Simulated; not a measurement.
# NiGe3Bi: geometry relaxation (part 1 of 3)

NiGe3Bi (Cmmm, 10 atoms in the cell), computed with DFT PBE, scalar-relativistic, plane waves, PAW, no spin polarisation.

The structure derives from a Materials Project entry. It belongs to a series of runs on one base structure; here: Gd -> Bi on all its sites, cell and atoms relaxed. Figures and captions count atoms from 1; the log counts them from 0 in places.

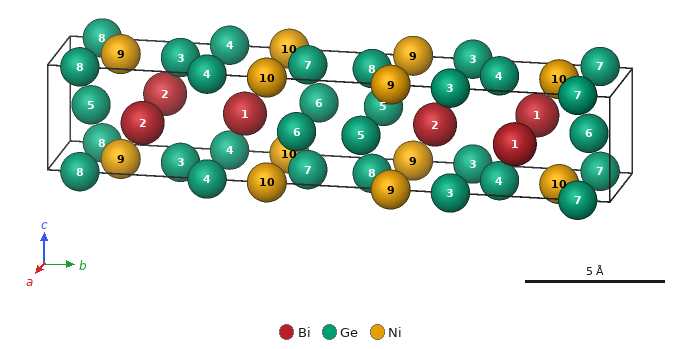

*The structure as given in the input (spheres-only view of the cell 2 times as large as that of the calculation, set on its symmetry axes, seen slightly off an axis; atoms are numbered from 1 in the order of the input). An atom can appear more than once, as a periodic image.*

Input
```yaml
crystal:
  lattice:
    - [1.9629275056, -10.3665377116, 0.0]
    - [1.9629275056, 10.3665377116, 0.0]
    - [0.0, 0.0, 3.9302142865]
  atoms:
    - { symbol: Bi, position: [0.1690052282, 0.8309947718, 0.5] }
    - { symbol: Bi, position: [0.8309947718, 0.1690052282, 0.5] }
    - { symbol: Ge, position: [0.2836374942, 0.7163625058, 0.0] }
    - { symbol: Ge, position: [0.7163625058, 0.2836374942, 0.0] }
    - { symbol: Ge, position: [0.4427603876, 0.5572396124, 0.5] }
    - { symbol: Ge, position: [0.5572396124, 0.4427603876, 0.5] }
    - { symbol: Ge, position: [0.0573332724, 0.9426667276, 0.0] }
    - { symbol: Ge, position: [0.9426667276, 0.0573332724, 0.0] }
    - { symbol: Ni, position: [0.3899292594, 0.6100707406, 0.0] }
    - { symbol: Ni, position: [0.6100707406, 0.3899292594, 0.0] }
basis:
  ecutwfc: 420
kpoints:
  mp_grid: { grid: [6, 6, 6] }
hamiltonian:
  xc: pbe
scf:
  occupations: { method: gaussian, width: 0.1 }
output:
  forces: true
  stress: true
  eigenvalues: true
relax:
  adjacent_minimum: "off"
  f_tol: 0.05
  max_steps: 50
  cell: { stress_tol: 0.5 }
```

Run as:
```bash
dft run input.yaml --threads 8 --pin off --max-ram 14336MiB --backend cpu --events-out ev --progress --plain --runs-dir out
```

Log
```
basis.fft_grid_basis auto: the FFT boxes are laid along the combinations [[1, 1, 0], [0, 1, 0], [0, 0, 1]] of the cell's own vectors, 3.926, 10.551 and 3.930 Å long. The dense box has 27×72×27 points. Along the cell's own vectors, as sized, it would have 72×72×27, 2.67 times as many. Of the 8 symmetry operations that the crystal satisfies within crystal.symmetry.tolerance (time reversal apart; of a slab, those that keep its plane) the dense box along the cell's own vectors carries 8, and the one as laid loses 4 of those. basis.fft_grid_basis: typed keeps the cell's own vectors: state it where this run's energies or levels are differenced outside the engine with another run's, or held beside a run that keeps those vectors.
Engine: dft, aarch64-unknown-linux-gnu
Pseudopotentials: kind: paw
Pseudopotential: Bi, paw, valence charge 15, recommended cutoff 420 eV (normal), Bi.paw
Pseudopotential: Ge, paw, valence charge 14, recommended cutoff 420 eV (normal), Ge.paw
Pseudopotential: Ni, paw, valence charge 18, recommended cutoff 420 eV (normal), Ni.paw
Functional definition: PBE
  parameter kappa = 0.804
  parameter beta = 0.06672455060314922
  exchange = pbe_x(kappa = kappa, mu = beta*pi^2/3)
  correlation = pbe_c(beta = beta)
Crystal: 10 atoms, lattice volume = 159.950 Å³
Basis set: ecut = 420 eV, 3137 PW (Γ), FFT grids on a1+a2, a2, a3, exchange–correlation on 54×144×54 points (8 copies of the dense FFT grid, shifted against one another)
Bands: 90, of which v1, the nominal top of the filled ones, is band 75 counted from 1 (74 counted from 0)
Symmetry: 8 space group operations
Space group: Cmmm (ITA 65), of the structure as read, at distance tolerance 5.4e-5 Å
k-points: 52 of 216
Non-local potential: Bi, projectors of the file, l = 0: 2, l = 1: 2, l = 2: 2, l = 3: 2
Non-local potential: Ge, projectors of the file, l = 0: 2, l = 1: 2, l = 2: 3, l = 3: 1
Non-local potential: Ni, projectors of the file, l = 0: 3, l = 1: 2, l = 2: 3, l = 3: 1
PAW form: soft (Blöchl's): semilocal exchange-correlation on the pseudo side does not see the compensation charge
PAW one-centre angular grid: Bi, 590 points (default); XC on 64 Gauss nodes
PAW one-centre angular grid: Ge, 590 points (default); XC on 64 Gauss nodes
PAW one-centre angular grid: Ni, 590 points (default); XC on 64 Gauss nodes
Initial density: superposition of atomic densities (neutral atoms: chi_scale 0, normalization atom), corrected by the library's trained network
Initial wavefunctions: pseudopotential atomic-orbital guess
Functional: x = pbe(κ = 0.804, μ = 0.2195149727645171), c = pbe(β = 0.06672455060314922)
SCF iter   1: F=—  HF=-62238.211825 eV  |F-HF|=—  |Δ(HF+E_count)|=         —  Δρ=1.16e-2  dr2=2.49e-1  ethr=1.77e-3  ⟨swp⟩=5.6  Hψ=16118  notcnv=0  defer=40
preconditioner: auto → Kerker (q_TF=auto, 2.699 Å⁻¹)  [metal: Δε(μ)=0.009 eV  Ē_g=20.355 eV  σ=0.100 eV  W_gap=0.05  n_scr=54 (ndim 8)  ℏωp=34.0 eV  f_vac=0.000  D(μ)=3.09/eV (n_scr^D=20)]
SCF iter   2: F=—  HF=-62238.195120 eV  |F-HF|=—  |Δ(HF+E_count)|=   1.67e-2  Δρ=3.74e-3  dr2=5.66e-2  ethr=1.66e-4  ⟨swp⟩=2.0  Hψ=5629  notcnv=0  defer=112
SCF iter   3: F=—  HF=-62238.189044 eV  |F-HF|=—  |Δ(HF+E_count)|=   6.08e-3  Δρ=1.61e-3  dr2=1.50e-2  ethr=3.77e-5  ⟨swp⟩=1.1  Hψ=4281  notcnv=0  defer=112
SCF iter   4: F=—  HF=-62238.187513 eV  |F-HF|=—  |Δ(HF+E_count)|=   1.53e-3  Δρ=6.61e-4  dr2=1.35e-3  ethr=1.00e-5  ⟨swp⟩=2.0  Hψ=4855  notcnv=0  defer=112
SCF iter   5: F=—  HF=-62238.187373 eV  |F-HF|=—  |Δ(HF+E_count)|=   1.40e-4  Δρ=1.12e-4  dr2=1.32e-4  ethr=8.97e-7  ⟨swp⟩=2.0  Hψ=4919  notcnv=0  defer=112
SCF iter   6: F=—  HF=-62238.187358 eV  |F-HF|=—  |Δ(HF+E_count)|=   1.51e-5  Δρ=5.48e-5  dr2=2.21e-5  ethr=8.78e-8  ⟨swp⟩=2.1  Hψ=7359  notcnv=0  defer=112
SCF iter   7: F=—  HF=-62238.187388 eV  |F-HF|=—  |Δ(HF+E_count)|=   2.97e-5  Δρ=4.00e-5  dr2=6.73e-6  ethr=1.48e-8  ⟨swp⟩=2.0  Hψ=7548  notcnv=0  defer=121
SCF iter   8: F=—  HF=-62238.187385 eV  |F-HF|=—  |Δ(HF+E_count)|=   2.50e-6  Δρ=1.39e-5  dr2=7.69e-7  ethr=4.49e-9  ⟨swp⟩=2.0  Hψ=7662  notcnv=0  defer=121
SCF iter   9: F=-62238.187385 eV  HF=-62238.187385 eV  |F-HF|=3.27e-8  |Δ(HF+E_count)|=   1.44e-8  Δρ=4.74e-6  dr2=7.04e-8  ethr=6.67e-11  ⟨swp⟩=9.2  Hψ=24016  notcnv=0
SCF 1 converged in 9 iterations: F = -62238.187385 eV  dr2 = 7.04e-8
  greatest PAW one-centre occupation: 1.001 electrons in one spin orbital (limit 2), on the Ni atom at site 9 (counted from 0), in its partial waves of l = 1
relax step   1: F+E_penalty+E_count = -62238.18738512 eV  Δ(F+E_penalty+E_count) = +0.000e0 eV  max|allowed force component| = 7.497e-1 eV/Å  Δτ_max = 0.0000 Å  P = +30.839 GPa  Ω = 159.950 Å³  (9 SCF iters, dr2 threshold 1.00e-7 eV, accepted)
Crystal: 10 atoms, lattice volume = 182.989 Å³
Basis set: ecut = 420 eV, 3571 PW (Γ), FFT grids on a1+a2, a2, a3, exchange–correlation on 54×144×54 points (8 copies of the dense FFT grid, shifted against one another)
Initial density: handed on by an earlier stage of this run
Initial wavefunctions: those handed on with the density
iter 1 solved again at ethr=1.18e-3 eV; its pass at ethr=3.10e-3 eV (dr2=1.78e0 eV) is discarded
SCF iter   1: F=—  HF=-62241.069676 eV  |F-HF|=—  |Δ(HF+E_count)|=         —  Δρ=2.51e-2  dr2=1.83e0  ethr=1.18e-3  ⟨swp⟩=2.0  Hψ=26365  notcnv=0
preconditioner: auto → Kerker (q_TF=auto, 2.639 Å⁻¹)  [metal: Δε(μ)=0.005 eV  Ē_g=19.719 eV  σ=0.100 eV  W_gap=0.03  n_scr=62 (ndim 8)  ℏωp=31.8 eV  f_vac=0.002  D(μ)=6.43/eV (n_scr^D=50)]
SCF iter   2: F=—  HF=-62240.971522 eV  |F-HF|=—  |Δ(HF+E_count)|=   9.82e-2  Δρ=1.13e-2  dr2=5.85e-1  ethr=1.18e-3  ⟨swp⟩=2.0  Hψ=5345  notcnv=0
SCF iter   3: F=—  HF=-62240.906553 eV  |F-HF|=—  |Δ(HF+E_count)|=   6.50e-2  Δρ=5.37e-3  dr2=9.19e-2  ethr=3.90e-4  ⟨swp⟩=2.0  Hψ=5938  notcnv=0
SCF iter   4: F=—  HF=-62240.897967 eV  |F-HF|=—  |Δ(HF+E_count)|=   8.59e-3  Δρ=1.07e-3  dr2=3.64e-3  ethr=6.12e-5  ⟨swp⟩=1.8  Hψ=6369  notcnv=0  defer=4
SCF iter   5: F=—  HF=-62240.897623 eV  |F-HF|=—  |Δ(HF+E_count)|=   3.44e-4  Δρ=2.29e-4  dr2=2.72e-4  ethr=2.43e-6  ⟨swp⟩=2.0  Hψ=7227  notcnv=0  defer=4
SCF iter   6: F=—  HF=-62240.897641 eV  |F-HF|=—  |Δ(HF+E_count)|=   1.78e-5  Δρ=6.33e-5  dr2=2.23e-5  ethr=1.81e-7  ⟨swp⟩=2.6  Hψ=7697  notcnv=0  defer=4
SCF iter   7: F=—  HF=-62240.897636 eV  |F-HF|=—  |Δ(HF+E_count)|=   5.02e-6  Δρ=3.52e-5  dr2=7.72e-6  ethr=1.49e-8  ⟨swp⟩=2.0  Hψ=7692  notcnv=0  defer=4
SCF iter   8: F=-62240.897633 eV  HF=-62240.897634 eV  |F-HF|=4.96e-7  |Δ(HF+E_count)|=   1.89e-6  Δρ=1.46e-5  dr2=8.35e-7  ethr=6.67e-10  ⟨swp⟩=8.5  Hψ=26087  notcnv=0
SCF 2 converged in 8 iterations: F = -62240.897633 eV  dr2 = 8.35e-7
relax step   2: F+E_penalty+E_count = -62240.89763343 eV  Δ(F+E_penalty+E_count) = -2.710e0 eV  max|allowed force component| = 1.851e-1 eV/Å  Δτ_max = 0.0341 Å  P = +9.542 GPa  Ω = 182.989 Å³  energy of the carried Pulay correction = -7.844e-3 eV  (8 SCF iters, dr2 threshold 1.00e-6 eV, accepted)
Crystal: 10 atoms, lattice volume = 195.490 Å³
Basis set: ecut = 420 eV, 3793 PW (Γ), FFT grids on a1+a2, a2, a3, exchange–correlation on 54×144×54 points (8 copies of the dense FFT grid, shifted against one another)
iter 1 solved again at ethr=4.19e-4 eV; its pass at ethr=3.10e-3 eV (dr2=6.29e-1 eV) is discarded
SCF iter   1: F=—  HF=-62241.432718 eV  |F-HF|=—  |Δ(HF+E_count)|=         —  Δρ=1.26e-2  dr2=6.12e-1  ethr=4.19e-4  ⟨swp⟩=1.9  Hψ=22440  notcnv=0
preconditioner: auto → Kerker (q_TF=auto, 2.610 Å⁻¹)  [metal: Δε(μ)=0.006 eV  Ē_g=19.412 eV  σ=0.100 eV  W_gap=0.04  n_scr=62 (ndim 8)  ℏωp=30.7 eV  f_vac=0.002  D(μ)=6.48/eV (n_scr^D=50)]
SCF iter   2: F=—  HF=-62241.401802 eV  |F-HF|=—  |Δ(HF+E_count)|=   3.09e-2  Δρ=5.75e-3  dr2=2.20e-1  ethr=4.08e-4  ⟨swp⟩=1.6  Hψ=4766  notcnv=0
SCF iter   3: F=—  HF=-62241.380657 eV  |F-HF|=—  |Δ(HF+E_count)|=   2.11e-2  Δρ=1.74e-3  dr2=2.34e-2  ethr=1.46e-4  ⟨swp⟩=1.7  Hψ=4729  notcnv=0
SCF iter   4: F=—  HF=-62241.378655 eV  |F-HF|=—  |Δ(HF+E_count)|=   2.00e-3  Δρ=7.31e-4  dr2=1.60e-3  ethr=1.56e-5  ⟨swp⟩=1.8  Hψ=6411  notcnv=0
SCF iter   5: F=—  HF=-62241.378561 eV  |F-HF|=—  |Δ(HF+E_count)|=   9.35e-5  Δρ=1.67e-4  dr2=2.37e-4  ethr=1.06e-6  ⟨swp⟩=2.0  Hψ=8202  notcnv=0
SCF iter   6: F=—  HF=-62241.378589 eV  |F-HF|=—  |Δ(HF+E_count)|=   2.79e-5  Δρ=9.12e-5  dr2=3.20e-5  ethr=1.58e-7  ⟨swp⟩=2.0  Hψ=6795  notcnv=0
SCF iter   7: F=—  HF=-62241.378574 eV  |F-HF|=—  |Δ(HF+E_count)|=   1.50e-5  Δρ=3.52e-5  dr2=5.23e-6  ethr=2.13e-8  ⟨swp⟩=2.0  Hψ=8142  notcnv=0
SCF iter   8: F=-62241.378574 eV  HF=-62241.378574 eV  |F-HF|=3.34e-7  |Δ(HF+E_count)|=   2.65e-7  Δρ=1.61e-5  dr2=5.50e-7  ethr=6.67e-10  ⟨swp⟩=7.2  Hψ=21670  notcnv=0
SCF 3 converged in 8 iterations: F = -62241.378574 eV  dr2 = 5.50e-7
relax step   3: F+E_penalty+E_count = -62241.37857367 eV  Δ(F+E_penalty+E_count) = -4.809e-1 eV  max|allowed force component| = 1.236e-1 eV/Å  Δτ_max = 0.0566 Å  P = +2.683 GPa  Ω = 195.490 Å³  energy of the carried Pulay correction = -1.168e-2 eV  (8 SCF iters, dr2 threshold 1.00e-6 eV, accepted)
Crystal: 10 atoms, lattice volume = 204.428 Å³
Basis set: ecut = 420 eV, 3955 PW (Γ), FFT grids on a1+a2, a2, a3, exchange–correlation on 54×144×54 points (8 copies of the dense FFT grid, shifted against one another)
iter 1 solved again at ethr=2.75e-4 eV; its pass at ethr=3.10e-3 eV (dr2=4.12e-1 eV) is discarded
SCF iter   1: F=—  HF=-62241.466542 eV  |F-HF|=—  |Δ(HF+E_count)|=         —  Δρ=8.99e-3  dr2=4.12e-1  ethr=2.75e-4  ⟨swp⟩=1.8  Hψ=25800  notcnv=0
preconditioner: auto → Kerker (q_TF=auto, 2.591 Å⁻¹)  [metal: Δε(μ)=0.005 eV  Ē_g=19.236 eV  σ=0.100 eV  W_gap=0.03  n_scr=62 (ndim 8)  ℏωp=30.1 eV  f_vac=0.002  D(μ)=5.80/eV (n_scr^D=50)]
SCF iter   2: F=—  HF=-62241.447121 eV  |F-HF|=—  |Δ(HF+E_count)|=   1.94e-2  Δρ=4.00e-3  dr2=1.62e-1  ethr=2.75e-4  ⟨swp⟩=1.0  Hψ=4681  notcnv=0
SCF iter   3: F=—  HF=-62241.432815 eV  |F-HF|=—  |Δ(HF+E_count)|=   1.43e-2  Δρ=1.98e-3  dr2=2.31e-2  ethr=1.08e-4  ⟨swp⟩=1.0  Hψ=4681  notcnv=0
SCF iter   4: F=—  HF=-62241.431082 eV  |F-HF|=—  |Δ(HF+E_count)|=   1.73e-3  Δρ=6.67e-4  dr2=1.71e-3  ethr=1.54e-5  ⟨swp⟩=2.0  Hψ=5076  notcnv=0
SCF iter   5: F=—  HF=-62241.430982 eV  |F-HF|=—  |Δ(HF+E_count)|=   9.93e-5  Δρ=1.57e-4  dr2=2.67e-4  ethr=1.14e-6  ⟨swp⟩=2.8  Hψ=8533  notcnv=0
SCF iter   6: F=—  HF=-62241.430970 eV  |F-HF|=—  |Δ(HF+E_count)|=   1.28e-5  Δρ=1.02e-4  dr2=4.06e-5  ethr=1.78e-7  ⟨swp⟩=2.0  Hψ=6634  notcnv=0
SCF iter   7: F=—  HF=-62241.430958 eV  |F-HF|=—  |Δ(HF+E_count)|=   1.17e-5  Δρ=3.27e-5  dr2=5.18e-6  ethr=2.71e-8  ⟨swp⟩=2.1  Hψ=8349  notcnv=0
SCF iter   8: F=-62241.430958 eV  HF=-62241.430958 eV  |F-HF|=9.90e-8  |Δ(HF+E_count)|=   6.21e-9  Δρ=1.16e-5  dr2=4.88e-7  ethr=6.67e-10  ⟨swp⟩=7.3  Hψ=22018  notcnv=0
SCF 4 converged in 8 iterations: F = -62241.430958 eV  dr2 = 4.88e-7
relax step   4: F+E_penalty+E_count = -62241.43095778 eV  Δ(F+E_penalty+E_count) = -5.238e-2 eV  max|allowed force component| = 1.583e-1 eV/Å  Δτ_max = 0.0514 Å  P = -1.201 GPa  Ω = 204.428 Å³  energy of the carried Pulay correction = -1.426e-2 eV  (8 SCF iters, dr2 threshold 1.00e-6 eV, accepted)
Crystal: 10 atoms, lattice volume = 200.634 Å³
Basis set: ecut = 420 eV, 3891 PW (Γ), FFT grids on a1+a2, a2, a3, exchange–correlation on 54×144×54 points (8 copies of the dense FFT grid, shifted against one another)
iter 1 solved again at ethr=3.37e-5 eV; its pass at ethr=3.10e-3 eV (dr2=5.05e-2 eV) is discarded
SCF iter   1: F=—  HF=-62241.457374 eV  |F-HF|=—  |Δ(HF+E_count)|=         —  Δρ=4.63e-3  dr2=5.10e-2  ethr=3.37e-5  ⟨swp⟩=1.8  Hψ=22495  notcnv=0
preconditioner: auto → Kerker (q_TF=auto, 2.599 Å⁻¹)  [metal: Δε(μ)=0.008 eV  Ē_g=19.300 eV  σ=0.100 eV  W_gap=0.05  n_scr=62 (ndim 8)  ℏωp=30.3 eV  f_vac=0.001  D(μ)=5.39/eV (n_scr^D=38)]
SCF iter   2: F=—  HF=-62241.452945 eV  |F-HF|=—  |Δ(HF+E_count)|=   4.43e-3  Δρ=1.76e-3  dr2=1.19e-2  ethr=3.37e-5  ⟨swp⟩=1.0  Hψ=4681  notcnv=0
SCF iter   3: F=—  HF=-62241.451050 eV  |F-HF|=—  |Δ(HF+E_count)|=   1.89e-3  Δρ=6.46e-4  dr2=1.43e-3  ethr=7.90e-6  ⟨swp⟩=2.0  Hψ=8034  notcnv=0
SCF iter   4: F=—  HF=-62241.450883 eV  |F-HF|=—  |Δ(HF+E_count)|=   1.67e-4  Δρ=1.94e-4  dr2=8.51e-5  ethr=9.56e-7  ⟨swp⟩=2.0  Hψ=5728  notcnv=0
SCF iter   5: F=—  HF=-62241.450841 eV  |F-HF|=—  |Δ(HF+E_count)|=   4.21e-5  Δρ=4.88e-5  dr2=7.93e-6  ethr=5.67e-8  ⟨swp⟩=2.0  Hψ=7749  notcnv=0
SCF iter   6: F=—  HF=-62241.450839 eV  |F-HF|=—  |Δ(HF+E_count)|=   2.21e-6  Δρ=3.04e-5  dr2=2.96e-6  ethr=6.67e-10  ⟨swp⟩=7.6  Hψ=24844  notcnv=0
SCF iter   7: F=-62241.450839 eV  HF=-62241.450839 eV  |F-HF|=1.60e-7  |Δ(HF+E_count)|=   1.56e-7  Δρ=1.10e-5  dr2=5.96e-7  ethr=6.67e-10  ⟨swp⟩=3.1  Hψ=20364  notcnv=0
SCF 5 converged in 7 iterations: F = -62241.450839 eV  dr2 = 5.96e-7
relax step   5: F+E_penalty+E_count = -62241.45083868 eV  Δ(F+E_penalty+E_count) = -1.988e-2 eV  max|allowed force component| = 7.797e-2 eV/Å  Δτ_max = 0.0229 Å  P = +0.175 GPa  Ω = 200.634 Å³  energy of the carried Pulay correction = -1.318e-2 eV  (7 SCF iters, dr2 threshold 1.00e-6 eV, accepted)
Crystal: 10 atoms, lattice volume = 200.975 Å³
iter 1 solved again at ethr=3.70e-6 eV; its pass at ethr=3.10e-3 eV (dr2=5.56e-3 eV) is discarded
```

Timing: the PBE cell relaxation behind this (10 atoms in its input) took 93 s of wall time on 8 threads of Arm Neoverse V1, with a peak memory of 1.5 GiB. The host was shared, and the program was a development build.
